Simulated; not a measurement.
# Single-point calculation, with input and output: BaTiO3

- system: BaTiO3 (5 atoms in the cell)
- method: DFT PBE, scalar-relativistic, plane waves, PAW, no spin polarisation

The structure derives from a Materials Project entry. Figures and captions count atoms from 1; the log counts them from 0 in places.

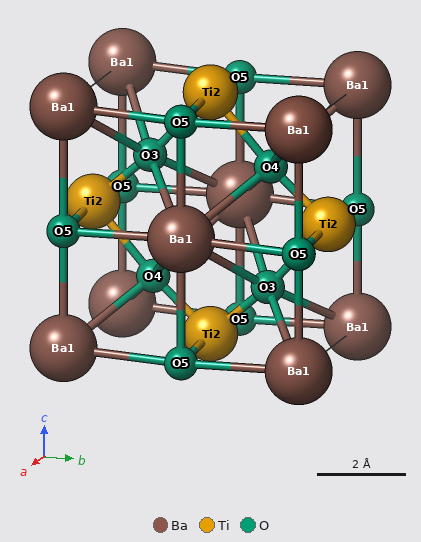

Figure 1. The input geometry (ball-and-stick view of the cell 2 times as large as that of the calculation, set on its symmetry axes, seen slightly off an axis; atoms are numbered from 1 in the order of the input).

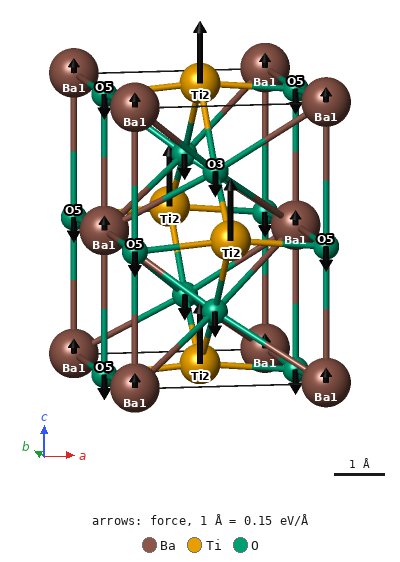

Figure 2. Forces on the atoms as black arrows (ball-and-stick view of the cell 2 times as large as that of the calculation, set on its symmetry axes, seen slightly off an axis; atoms are numbered from 1 in the order of the input). The largest act on Ti2 (0.19 eV/Å); all 3 O atoms (0.08 eV/Å). The geometry is not a stationary point of this energy.

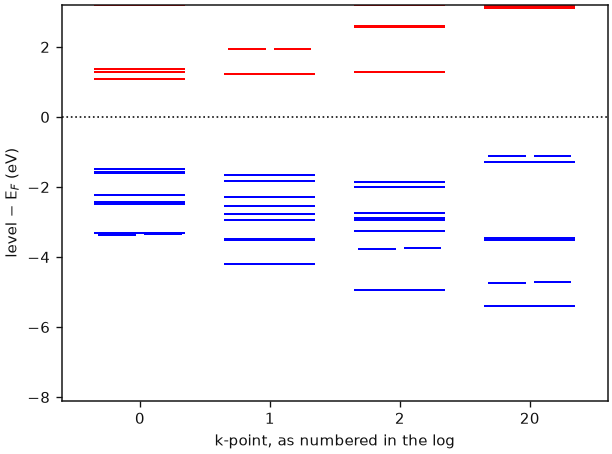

Figure 3. Kohn–Sham levels near the Fermi level (dotted) at the few k-points that the log prints; levels within 0.02 eV of each other stand side by side. Among these points the highest filled and lowest empty levels are 2.20 eV apart, which is the gap on the mesh.

These pictures come from the run below.

Input file:
```yaml
crystal:
  lattice:
    - [3.98333387, 0.0, 0.0]
    - [0.0, 2.8625951084, 2.875339531]
    - [0.0, -2.8625951084, 2.875339531]
  atoms:
    - { symbol: Ba, position: [0.0, 0.00341385, 0.00341385] }
    - { symbol: Ti, position: [0.5, 0.51850382, 0.51850382] }
    - { symbol: O, position: [0.5, 0.97842567, 0.4913519] }
    - { symbol: O, position: [0.5, 0.4913519, 0.97842567] }
    - { symbol: O, position: [0.0, 0.48820476, 0.48820476] }
basis:
  ecutwfc: 420
kpoints:
  mp_grid: { grid: [4, 4, 4] }
hamiltonian:
  xc: pbe
scf:
  occupations: { method: gaussian, width: 0.1 }
output:
  forces: true
  stress: true
  eigenvalues: true
```

Launched with:
```bash
dft run input.yaml --threads 8 --pin off --max-ram 16384MiB --backend cpu --events-out ev --progress --plain --runs-dir out
```

Output:
```
Engine: dft, x86_64-unknown-linux-gnu
Pseudopotentials: kind: paw
Pseudopotential: Ba, paw, valence charge 10, recommended cutoff 420 eV (normal), Ba.paw
Pseudopotential: Ti, paw, valence charge 12, recommended cutoff 420 eV (normal), Ti.paw
Pseudopotential: O, paw, valence charge 6, recommended cutoff 420 eV (normal), O.paw
Functional definition: PBE
  parameter kappa = 0.804
  parameter beta = 0.06672455060314922
  exchange = pbe_x(kappa = kappa, mu = beta*pi^2/3)
  correlation = pbe_c(beta = beta)
Crystal: 5 atoms, lattice volume = 65.573 Å³
Basis set: ecut = 420 eV, 1301 PW (Γ), exchange–correlation on 54×60×60 points (8 copies of the dense FFT grid, shifted against one another)
Bands: 25, of which v1, the nominal top of the filled ones, is band 20 counted from 1 (19 counted from 0)
Symmetry: 4 space group operations
Space group: Amm2 (ITA 38), of the structure as read, at distance tolerance 4.0e-5 Å
k-points: 21 of 64 (time reversal used)
Non-local potential: Ba, projectors of the file, l = 0: 3, l = 1: 2, l = 2: 2, l = 3: 2
Non-local potential: Ti, projectors of the file, l = 0: 3, l = 1: 2, l = 2: 3, l = 3: 1
Non-local potential: O, projectors of the file, l = 0: 2, l = 1: 2, l = 2: 1
PAW form: soft (Blöchl's): semilocal exchange-correlation on the pseudo side does not see the compensation charge
PAW one-centre angular grid: Ba, 194 points (default); XC on 64 Gauss nodes
PAW one-centre angular grid: Ti, 590 points (default); XC on 64 Gauss nodes
PAW one-centre angular grid: O, 110 points (default); XC on 64 Gauss nodes
Initial density: superposition of atomic densities (neutral atoms: chi_scale 0, normalization atom), corrected by the library's trained network
Initial wavefunctions: pseudopotential atomic-orbital guess
Functional: x = pbe(κ = 0.804, μ = 0.2195149727645171), c = pbe(β = 0.06672455060314922)
SCF iter   1: F=—  HF=-10159.615402 eV  |F-HF|=—  |Δ(HF+E_count)|=         —  Δρ=1.47e-3  dr2=9.10e-4  ethr=1.77e-3  ⟨swp⟩=5.9  Hψ=2555  notcnv=0
preconditioner: auto → Resta (q_TF=auto, 2.513 Å⁻¹)  ε∞=5.7  [insulator: Δε(μ)=2.181 eV  Ē_g=11.992 eV  σ=0.100 eV  W_gap=1.00  n_scr=18 (ndim 8)  ℏωp=25.9 eV  f_vac=0.000  D(μ)=0.00/eV (n_scr^D=0)  ε∞_Penn≈5.7]
SCF iter   2: F=—  HF=-10159.615782 eV  |F-HF|=—  |Δ(HF+E_count)|=   3.81e-4  Δρ=7.11e-4  dr2=2.14e-4  ethr=2.28e-6  ⟨swp⟩=2.0  Hψ=1052  notcnv=0
SCF iter   3: F=—  HF=-10159.615970 eV  |F-HF|=—  |Δ(HF+E_count)|=   1.88e-4  Δρ=1.21e-4  dr2=1.41e-5  ethr=5.35e-7  ⟨swp⟩=2.9  Hψ=831  notcnv=0
SCF iter   4: F=—  HF=-10159.615918 eV  |F-HF|=—  |Δ(HF+E_count)|=   5.24e-5  Δρ=4.61e-5  dr2=1.81e-6  ethr=3.53e-8  ⟨swp⟩=2.0  Hψ=886  notcnv=0
iter 5 did not close the SCF: its close was put off for the readings that it lacked (scf_convergence_deferred on its scf_iter line)
SCF iter   5: F=-10159.615918 eV  HF=-10159.615918 eV  |F-HF|=3.26e-8  |Δ(HF+E_count)|=   2.04e-9  Δρ=1.38e-5  dr2=9.76e-8  ethr=4.53e-9  ⟨swp⟩=2.9  Hψ=937  notcnv=0
SCF iter   6: F=-10159.615918 eV  HF=-10159.615918 eV  |F-HF|=3.64e-12  |Δ(HF+E_count)|=   1.08e-8  Δρ=4.54e-6  dr2=9.04e-9  ethr=2.44e-10  ⟨swp⟩=7.5  Hψ=2599  notcnv=0
SCF 1 converged in 6 iterations: F = -10159.615918 eV  dr2 = 9.04e-9
  greatest PAW one-centre occupation: 0.999 electrons in one spin orbital (limit 2), on the Ti atom at site 1 (counted from 0), in its partial waves of l = 0
SCF converged after 6 iterations
Free energy (F): -10159.615918 eV
Harris-Foulkes:  -10159.615918 eV  (|F-HF|=3.64e-12)
Internal energy: -10159.615918 eV  (E = F + TS)
E sigma→0 (E₀):  -10159.615918 eV
Fermi energy:    11.093433 eV
--- Per-component energies (eV) ---
  E_band       = -151.907574
  E_kinetic    = 969.595010
  E_local      = -2144.838999  (includes V_loc(G=0)·N_el)
  E_nonlocal   = 203.762213
  E_hartree    = 837.293390
  E_xc         = -491.220090
  E_vxc        = -545.778247  (∫ρ·V_xc dr)
  E_paw        = -6744.696195  (= ΣΔE_a)
  E_vpaw       = -309.245027  (= ΣTr[D̂ρ^β])
  E_aug_tail   = 0.007388  (compensation charges beyond the density's cutoff)
  E_ewald      = -2789.518635
  E_smearing   = -0.000000  (= −TS)
  E_closure    = -0.000000  (closes the sum)
  Σ components = -10159.615918   (vs F -10159.615918, Δ=0.00e0)
--- Forces (eV/Å), atoms counted from 1 ---
  atom   1  Ba    -0.00000000     0.00000000     0.04619426
  atom   2  Ti    -0.00000000     0.00000000     0.19284506
  atom   3  O     -0.00000000     0.00488954    -0.08028515
  atom   4  O     -0.00000000    -0.00488954    -0.08028515
  atom   5  O     -0.00000000     0.00000000    -0.07849464
  max |Σ_I F_I| component: 2.56e-5 eV/Å
--- Stress (GPa, compression-positive) ---
        1.288197       0.000000       0.000000
        0.000000       1.429239      -0.000000
        0.000000      -0.000000       1.447474
  P = ⅓ Tr σ = 1.3883 GPa (13.883 kbar)
--- Band table (eV; the first three rows and the last of 21) ---
  k-point 0: bands = ["-46.3618", "-22.6333", "-22.6317", "-22.5794", "-14.7446", "-6.7929", "-6.1570", "-6.1008", "0.0615", "0.0623", "0.0988", "7.7327", "7.7434", "7.7782", "8.6185", "8.6778", "8.8738", "9.5079", "9.5313", "9.6082", "12.1925", "12.3911", "12.4601", "14.2969", "14.3530"]
  k-point 1: bands = ["-46.3614", "-22.6546", "-22.6316", "-22.5785", "-14.6939", "-6.8499", "-6.1109", "-6.0655", "0.1310", "0.1717", "0.2612", "6.9071", "7.5771", "7.6117", "8.1551", "8.3242", "8.5536", "8.8051", "9.2816", "9.4249", "12.3285", "13.0285", "13.0350", "14.3061", "15.3689"]
  k-point 2: bands = ["-46.3611", "-22.6764", "-22.6307", "-22.5776", "-14.6419", "-6.9824", "-6.0850", "-5.9133", "0.2035", "0.2480", "0.4571", "6.1451", "7.3382", "7.3531", "7.8440", "8.1486", "8.2087", "8.3481", "9.0904", "9.2462", "12.3854", "13.6790", "13.7004", "14.2870", "16.0105"]
  k-point 20: bands = ["-46.3594", "-22.6717", "-22.6698", "-22.6283", "-14.5064", "-5.9783", "-5.9666", "-5.8545", "-0.6483", "-0.5655", "-0.5557", "5.6844", "6.3607", "6.3762", "7.5873", "7.6255", "7.6485", "9.8215", "9.9760", "9.9943", "14.2213", "14.2575", "14.3582", "16.4792", "16.6392"]
```

Summary:

| quantity | value |
| --- | --- |
| outcome | converged |
| space group (tolerance 0.01 Å) | Amm2 (38) |
| electrons treated | 40 |
| free energy | −10159.6159 eV |
| Fermi energy | 11.093 eV |
| gap on the k-point mesh | 2.20 eV |
| pressure | 1.39 GPa |
| largest force (length of the vector) | 0.193 eV/Å |
| hardware | 8 threads of Intel Xeon (Granite Rapids), 32 GiB of memory available, shared host |
| peak memory | 0.44 GiB |

Timing: the PBE single point behind this (5 atoms in its input) needed 0.46 s on 8 threads of Intel Xeon 6975P-C (Granite Rapids). The machine was shared with other jobs. The program was a development build.
